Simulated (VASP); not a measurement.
# Which native defect does WC (Qusongite) form most easily?, part 4 of 6

Which native defect is cheapest in WC (Qusongite), and how does that change with the growth condition? The start is a cell from a database of measured crystal structures.

VASP 6.6.1, plane waves and PAW; the level of theory is named at each step.

So far. Step 5 (Reference W): The run ended after 3 ionic steps, 0.003 eV below its first step, once forces and stress met EDIFFG = -0.02. Step 5 (Reference W): Energy at zero smearing: -13.88429 eV.

### 6. Relaxing the defect, 53 atoms, defect W vacancy

This step: PBEsol; plane waves and PAW (W, C) (VASP 6.6.1).

System of this step: W26C27 (Qusongite). The cell holds 53 atoms: 26 W and 27 C. Its edges and angles: a = 8.697 Å, b = 8.697 Å, c = 8.481 Å, α = 90.0°, β = 90.0°, γ = 120.0°. It derives from WC (Qusongite). Nearest the centre at fractional (0.000, 0.000, 0.000): C47 at 2.19 Å, C45 at 2.19 Å, C27 at 2.19 Å, C29 at 2.19 Å, C51 at 2.19 Å, C53 at 2.19 Å, W1 at 2.83 Å, W2 at 2.83 Å.

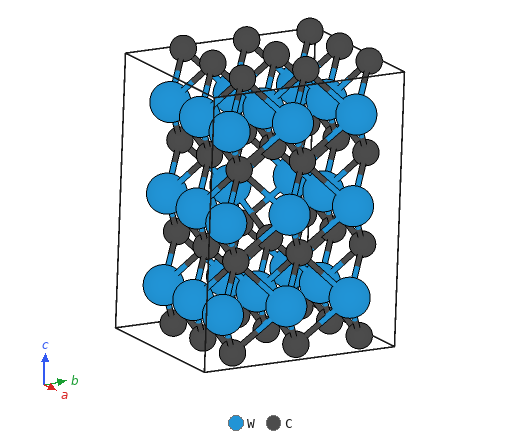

The cell of this step (tungsten blue, carbon dark grey). Some periodic images of atoms are drawn too.

The host is treated as a metal, since its gap is under 0.3 eV or closed. The run keeps 12 symmetry operations, which cuts the number of k-points but bars distortions that break them. The atoms relax at the host's fixed cell.

File INCAR:

```
SYSTEM = W26C27
PREC = Normal
ENCUT = 400
EDIFF = 1E-05
NELM = 120
ISMEAR = 1
SIGMA = 0.2
LREAL = Auto
ALGO = Fast
GGA = PS
NBANDS = 176
LASPH = .TRUE.
LORBIT = 11
LWAVE = .FALSE.
LCHARG = .TRUE.
KPAR = 4
NCORE = 2
IBRION = 2
NSW = 50
ISIF = 2
EDIFFG = -0.03
POTIM = 0.4
MAXMIX = 40
ISYM = 2
```

File POSCAR:

```
W26C27
1.0
    8.6965342020      0.0000000000      0.0000000000
   -4.3482671010      7.5314195439      0.0000000000
    0.0000000000      0.0000000000      8.4809633964
W C
26 27
Direct
    0.0000000000      0.0000000000      0.3333333300
    0.0000000000      0.0000000000      0.6666666700
    0.0000000000      0.3333333300      0.0000000000
    0.0000000000      0.3333333300      0.3333333300
    0.0000000000      0.3333333300      0.6666666700
    0.0000000000      0.6666666700      0.0000000000
    0.0000000000      0.6666666700      0.3333333300
    0.0000000000      0.6666666700      0.6666666700
    0.3333333300      0.0000000000      0.0000000000
    0.3333333300      0.0000000000      0.3333333300
    0.3333333300      0.0000000000      0.6666666700
    0.3333333300      0.3333333300      0.0000000000
    0.3333333300      0.3333333300      0.3333333300
    0.3333333300      0.3333333300      0.6666666700
    0.3333333300      0.6666666700      0.0000000000
    0.3333333300      0.6666666700      0.3333333300
    0.3333333300      0.6666666700      0.6666666700
    0.6666666700      0.0000000000      0.0000000000
    0.6666666700      0.0000000000      0.3333333300
    0.6666666700      0.0000000000      0.6666666700
    0.6666666700      0.3333333300      0.0000000000
    0.6666666700      0.3333333300      0.3333333300
    0.6666666700      0.3333333300      0.6666666700
    0.6666666700      0.6666666700      0.0000000000
    0.6666666700      0.6666666700      0.3333333300
    0.6666666700      0.6666666700      0.6666666700
    0.2222222200      0.1111111100      0.1666666700
    0.2222222200      0.1111111100      0.5000000000
    0.2222222200      0.1111111100      0.8333333300
    0.2222222200      0.4444444400      0.1666666700
    0.2222222200      0.4444444400      0.5000000000
    0.2222222200      0.4444444400      0.8333333300
    0.2222222200      0.7777777800      0.1666666700
    0.2222222200      0.7777777800      0.5000000000
    0.2222222200      0.7777777800      0.8333333300
    0.5555555600      0.1111111100      0.1666666700
    0.5555555600      0.1111111100      0.5000000000
    0.5555555600      0.1111111100      0.8333333300
    0.5555555600      0.4444444400      0.1666666700
    0.5555555600      0.4444444400      0.5000000000
    0.5555555600      0.4444444400      0.8333333300
    0.5555555600      0.7777777800      0.1666666700
    0.5555555600      0.7777777800      0.5000000000
    0.5555555600      0.7777777800      0.8333333300
    0.8888888900      0.1111111100      0.1666666700
    0.8888888900      0.1111111100      0.5000000000
    0.8888888900      0.1111111100      0.8333333300
    0.8888888900      0.4444444400      0.1666666700
    0.8888888900      0.4444444400      0.5000000000
    0.8888888900      0.4444444400      0.8333333300
    0.8888888900      0.7777777800      0.1666666700
    0.8888888900      0.7777777800      0.5000000000
    0.8888888900      0.7777777800      0.8333333300
```

File KPOINTS:

```
Automatic mesh
0
Gamma
3 3 3
0 0 0
```

The projector-augmented-wave data sets are W and C (PBE family, release 64).

Launch:

```console
$ mpirun -np 8 vasp_std
```

The program printed:

```text
[banner, memory and clock lines left out]
running    8 mpi-ranks, on    1 nodes
 distrk:  each k-point on    2 cores,    4 groups
 distr:  one band on    2 cores,    1 groups

 POSCAR found type information on POSCAR W C
 POSCAR found :  2 types and      53 ions
 [... a notice as in an earlier step ...]

 LDA part: xc-table for (Slater+PW92), standard interpolation
 POSCAR, INCAR and KPOINTS ok, starting setup
 FFT: planning ... GRIDC
 FFT: planning ... GRID_SOFT
 FFT: planning ... GRID
 WAVECAR not read
 entering main loop
       N       E                     dE             d eps       ncg     rms          rms(c)
DAV:   1     0.864851326470E+03    0.86485E+03   -0.10539E+05  2128   0.113E+03
DAV:   2    -0.571145169117E+03   -0.14360E+04   -0.13603E+04  2552   0.317E+02
DAV:   3    -0.701809433086E+03   -0.13066E+03   -0.12814E+03  2864   0.801E+01
DAV:   4    -0.705858535410E+03   -0.40491E+01   -0.40233E+01  2632   0.156E+01
DAV:   5    -0.706018774618E+03   -0.16024E+00   -0.15995E+00  2848   0.283E+00    0.178E+02
RMM:   6    -0.625254108107E+03    0.80765E+02   -0.36891E+02  2326   0.317E+01    0.483E+01
RMM:   7    -0.627586009298E+03   -0.23319E+01   -0.72874E+01  2400   0.173E+01    0.388E+01
RMM:   8    -0.626392088072E+03    0.11939E+01   -0.78898E+00  2271   0.604E+00    0.230E+01
RMM:   9    -0.626400370809E+03   -0.82827E-02   -0.54901E+00  2141   0.454E+00    0.411E+00
RMM:  10    -0.626140692204E+03    0.25968E+00   -0.86860E-01  2163   0.248E+00    0.142E+00
RMM:  11    -0.626153609835E+03   -0.12918E-01   -0.56663E-01  2326   0.119E+00    0.197E+00
RMM:  12    -0.626148259722E+03    0.53501E-02   -0.63468E-02  2217   0.607E-01    0.533E-01
RMM:  13    -0.626144404667E+03    0.38551E-02   -0.27253E-02  2269   0.315E-01    0.325E-01
RMM:  14    -0.626145171336E+03   -0.76667E-03   -0.94885E-03  2577   0.171E-01    0.992E-02
RMM:  15    -0.626145043464E+03    0.12787E-03   -0.70905E-04  2263   0.558E-02    0.652E-02
RMM:  16    -0.626144999487E+03    0.43978E-04   -0.52538E-04  2271   0.390E-02    0.599E-02
RMM:  17    -0.626145006327E+03   -0.68402E-05   -0.97960E-05  2046   0.209E-02
   1 F= -.62614501E+03 E0= -.62615127E+03  d E =-.626145E+03
 curvature:   0.00 expect dE= 0.000E+00 dE for cont linesearch  0.000E+00
 trial: gam= 0.00000 g(F)=  0.124E+01 g(S)=  0.000E+00 ort = 0.000E+00 (trialstep = 0.100E+01)
 search vector abs. value=  0.124E+01
 bond charge predicted
       N       E                     dE             d eps       ncg     rms          rms(c)
DAV:   1    -0.626657033196E+03   -0.51203E+00   -0.11374E+02  2176   0.222E+01    0.227E+00
RMM:   2    -0.626695486168E+03   -0.38453E-01   -0.15588E+00  2115   0.319E+00    0.312E+00
RMM:   3    -0.626718810894E+03   -0.23325E-01   -0.33735E-01  2374   0.122E+00    0.189E+00
RMM:   4    -0.626708685212E+03    0.10126E-01   -0.10865E-01  2133   0.673E-01    0.183E+00
RMM:   5    -0.626688539227E+03    0.20146E-01   -0.39480E-02  2147   0.486E-01    0.186E+00
RMM:   6    -0.626682426255E+03    0.61130E-02   -0.38029E-02  2214   0.313E-01    0.530E-01
RMM:   7    -0.626682832700E+03   -0.40644E-03   -0.87359E-03  2484   0.187E-01    0.470E-01
RMM:   8    -0.626682467095E+03    0.36561E-03   -0.36890E-03  2410   0.994E-02    0.299E-01
RMM:   9    -0.626682470880E+03   -0.37851E-05   -0.13734E-03  2568   0.655E-02    0.100E-01
RMM:  10    -0.626682474736E+03   -0.38561E-05   -0.14967E-04  2227   0.246E-02    0.662E-02
RMM:  11    -0.626682477034E+03   -0.22983E-05   -0.40402E-05  1572   0.113E-02
   2 F= -.62668248E+03 E0= -.62667650E+03  d E =-.537471E+00
[...]
3 F= -.62669098E+03 E0= -.62668575E+03  d E =-.545971E+00
[...]
4 F= -.62682300E+03 E0= -.62681728E+03  d E =-.132022E+00
[...]
5 F= -.62682830E+03 E0= -.62682278E+03  d E =-.137325E+00
[...]
6 F= -.62684674E+03 E0= -.62684149E+03  d E =-.184388E-01
[...]
7 F= -.62684754E+03 E0= -.62684222E+03  d E =-.192343E-01
[...]
8 F= -.62684911E+03 E0= -.62684385E+03  d E =-.157384E-02
 trial-energy change:   -0.001574  1 .order   -0.001511   -0.003449    0.000428
 step:   0.8894(harm=  0.8806)  dis= 0.00285  next Energy=  -626.849132 (dE=-0.160E-02)
 bond charge predicted
       N       E                     dE             d eps       ncg     rms          rms(c)
DAV:   1    -0.626849111506E+03    0.61387E-06   -0.37623E-03  2512   0.142E-01    0.128E-01
RMM:   2    -0.626849104300E+03    0.72051E-05   -0.60155E-05  2042   0.213E-02
   9 F= -.62684910E+03 E0= -.62684384E+03  d E =-.156806E-02
 curvature:  -0.49 expect dE=-0.185E-03 dE for cont linesearch -0.217E-07
 trial: gam= 0.10582 g(F)=  0.377E-03 g(S)=  0.000E+00 ort = 0.131E-04 (trialstep = 0.970E+00)
 search vector abs. value=  0.423E-03
 reached required accuracy - stopping structural energy minimisation
```

The job ended after 7.6 min (8 MPI ranks of Intel Xeon Platinum 8259CL at 2.50GHz (Skylake/Cascade Lake), shared host; peak memory 2.8 GiB; 48 min of CPU time).

From OUTCAR (step 6):

```text
   NELECT =     264.0000    total number of electrons

 E-fermi :   7.8964

 k-point     1 :       0.0000    0.0000    0.0000
  band No.  band energies     occupation
    ...
    125       6.9906      2.00000
    126       7.2065      2.00001
    127       7.2065      2.00001
    128       7.6221      2.06554
    129       7.6221      2.06555
    130       8.0056      0.21115
    131       8.1008     -0.05452
    132       8.1008     -0.05452
    133       8.1521     -0.07009
    134       8.5190     -0.00010
    ...

  Total       -7.8822127     -7.8822127    -17.5834040      0.0000000      0.0000000      0.0000000
  in kB      -22.7347662    -22.7347662    -50.7160356      0.0000000      0.0000000      0.0000000
  external PRESSURE =     -32.0618560 kB  Pullay stress =       0.0000000 kB

 POSITION                                       TOTAL-FORCE (eV/Angst)
 -----------------------------------------------------------------------------------
     -0.00000      0.00000      2.75332         0.000000     -0.000000     -0.026907
     -0.00000      0.00000      5.72764         0.000000     -0.000000      0.026907
      7.24358      2.47050      0.00000         0.010992      0.005796     -0.000000
      7.24167      2.50791      2.82824        -0.000607      0.004665     -0.006475
      7.24167      2.50791      5.65272        -0.000607      0.004665      0.006475
      5.76130      5.03787      0.00000         0.010515      0.006622     -0.000000
      5.79275      5.01752      2.82824         0.003737     -0.002858     -0.006475
      5.79275      5.01752      5.65272         0.003737     -0.002858      0.006475
      2.86599      0.02305      0.00000        -0.000477     -0.012417     -0.000000
      2.89935      0.00599      2.82824         0.004343     -0.001807     -0.006475
      2.89935      0.00599      5.65272         0.004343     -0.001807      0.006475
      1.45296      2.47050      0.00000        -0.010992      0.005796     -0.000000
      1.45486      2.50791      2.82824         0.000607      0.004665     -0.006475
      1.45486      2.50791      5.65272         0.000607      0.004665      0.006475
     -0.00000      5.02095      0.00000         0.000000     -0.000000     -0.000000
     -0.00000      5.02095      2.82793         0.000000     -0.000000     -0.012901
     -0.00000      5.02095      5.65304         0.000000     -0.000000      0.012901
      5.83054      0.02305      0.00000         0.000477     -0.012417     -0.000000
      5.79719      0.00599      2.82824        -0.004343     -0.001807     -0.006475
      5.79719      0.00599      5.65272        -0.004343     -0.001807      0.006475
      4.34827      2.51047      0.00000         0.000000     -0.000000     -0.000000
      4.34827      2.51047      2.82237         0.000000     -0.000000     -0.022482
      4.34827      2.51047      5.65859         0.000000     -0.000000      0.022482
      2.93523      5.03787      0.00000        -0.010515      0.006622     -0.000000
[...]
-----------------------------------------------------------------------------------
    total drift:                               -0.000093      0.000054     -0.000000

  FREE ENERGIE OF THE ION-ELECTRON SYSTEM (eV)
  ---------------------------------------------------
  free  energy   TOTEN  =      -626.8491043004 eV

  energy  without entropy=     -626.8332969237  energy(sigma->0) =     -626.84383517

[... 8 parts as in an earlier step ...]

[... 10 further parts left out ...]
```

The steps of the relaxation:

```csv
step,energy less that of the first step (eV),largest force (eV/Å)
1,0.0000,2.0561
2,-0.5375,0.5735
3,-0.5460,0.5883
4,-0.6780,0.2737
5,-0.6833,0.2519
6,-0.7017,0.1182
7,-0.7025,0.0713
8,-0.7041,0.0416
9,-0.7041,0.0269
```

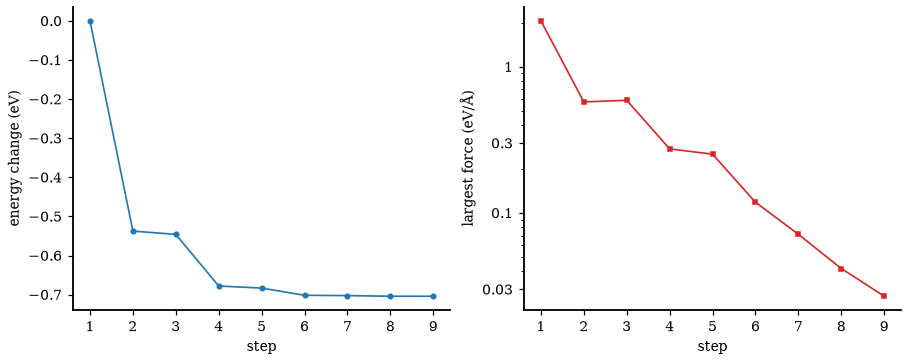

Energy and largest force along the relaxation.

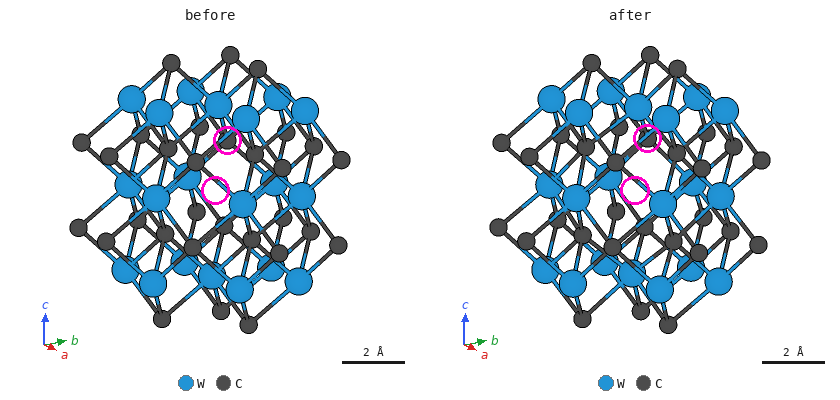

Before and after: the atoms that start within 5 Å of the centre. C45, which moves most, is ringed if it is among them. A ring with no atom in it marks the empty centre.

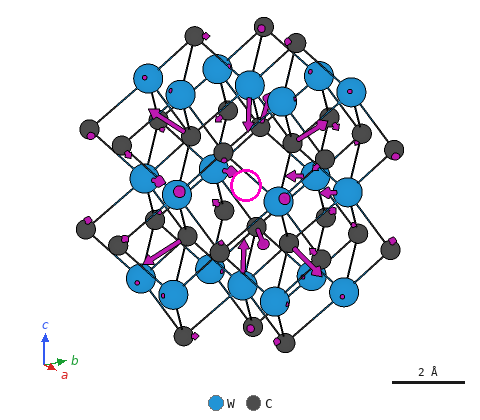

Displacements in the relaxation near the centre, exaggerated; the longest in the cell stands for 0.10 Å. A ring marks the centre wherever it is empty.

The atoms that moved most (Å):

```csv
atom,dx,dy,dz,length
C45,-0.070,0.041,0.050,0.095
C47,-0.070,0.041,-0.050,0.095
C27,0.070,0.041,0.050,0.095
C29,0.070,0.041,-0.050,0.095
C51,0.000,-0.081,0.050,0.095
C53,0.000,-0.081,-0.050,0.095
W1,0.000,0.000,-0.074,0.074
W2,0.000,0.000,0.074,0.074
```

This step gave:

```
electronic cycles       : 68
electrons               : 264
free energy (TOTEN)     : -626.8491 eV
energy at zero smearing : -626.8438 eV
Fermi energy            : 7.896 eV
```

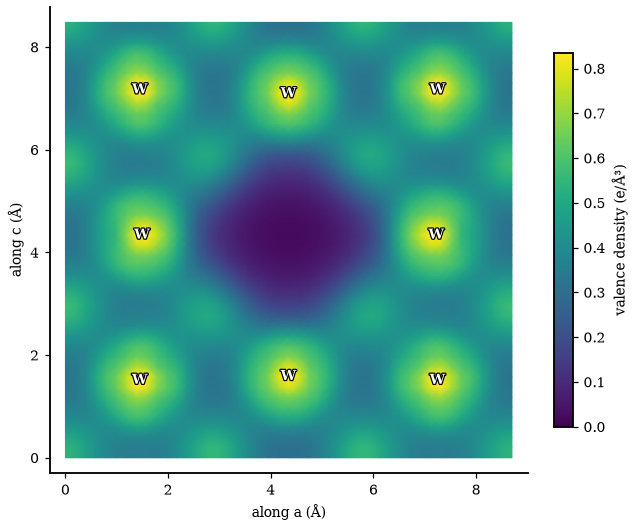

Valence density in the ac plane at fractional y = 0.000, through the centre, with atoms of W within 0.45 Å of it. It is the smooth field of the valence electrons, not physical close to the nuclei.

The run ended after 9 ionic steps, 0.704 eV below its first step, once the forces on the free atoms met EDIFFG = -0.03.

The 6 first neighbours (C) lie 2.19 Å from the site in the perfect crystal and 2.29 Å on average after the relaxation (+4.3 %).

### 7. This defect's formation energies, 53 atoms, defect vacancy, element W

This step: point defect, PBEsol; plane waves and PAW (VASP 6.6.1).

Derived from the runs above.

This step gave:

- formation energy of the neutral defect: 6.882 eV
- host formation enthalpy: -0.2345 eV/atom

Formation energy:

```csv
formation energy (eV),largest move (Å)
6.882,0.09547
```

The formation energy is the energy of the relaxed defect cell less that of the perfect cell, with each removed atom booked to its reference and each added atom taken from it.

References, in eV an atom: C -9.632 (crystal Fd-3m) and W -13.884 (crystal Im-3m). They were run at the supercell's cutoff and functional, without U, and count each element from its own phase.

(Continued in part 5 of 6.)

[Lines on the potential files, build, host, timing and source positions are cut from VASP's logs without a mark.]

[Logs are printed without paths, hosts, clocks, repeated set-up lines and the standing remarks that a program may print on its own settings, such as how far it seeks lower states.]

[Hosts, paths, dates, database ids (printed as entryN), source tags and the programs' standing remarks are cut or masked in the printed files.]

[Runs that stopped without an error message from VASP are left out.]

[In band tables of VASP the shares of atoms and orbitals are scaled to a sum of 1 inside the atoms' spheres.]
